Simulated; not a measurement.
# NbC: thermal expansion from first principles

Niobocarbide (NbC), cubic, space group Fm3̄m (No. 225), a = 4.450 Å. Computed with PBEsol phonons from the program in the quasi-harmonic approximation.

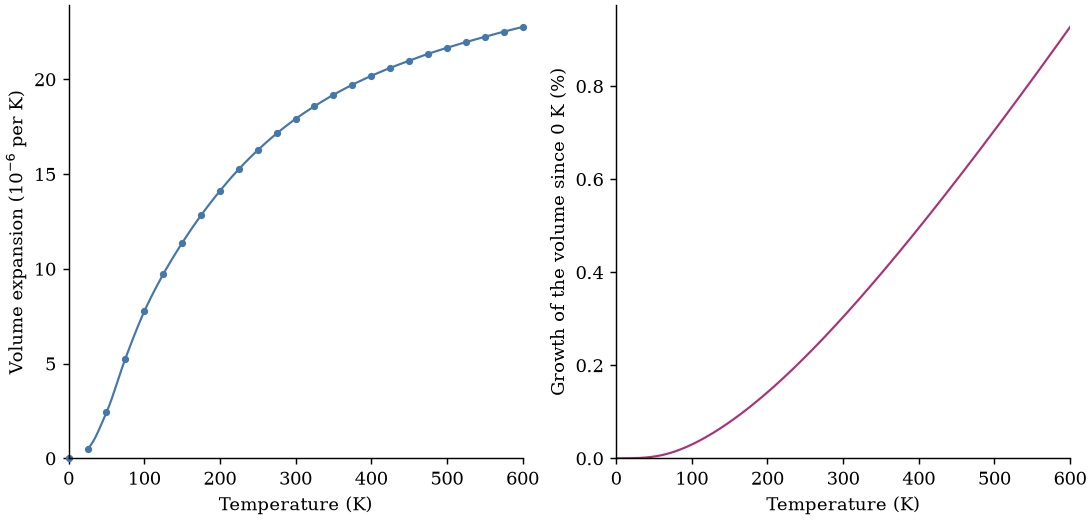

At 300 K the volume grows by 17.9 × 10⁻⁶ per kelvin, which is 6.0 × 10⁻⁶ for a length. From 0 to 600 K the volume grows by 0.93 % in all. The quasi-harmonic approximation behind this lets the phonons depend on the volume and on nothing else, which fails near melting.

Run time: 3.7 min on 8 threads of Arm Neoverse N1, shared host (DFPT phonons, PBEsol, NbC, 2 atoms, k-mesh 16×16×16, cutoff 420 eV, q-mesh 4×4×4).
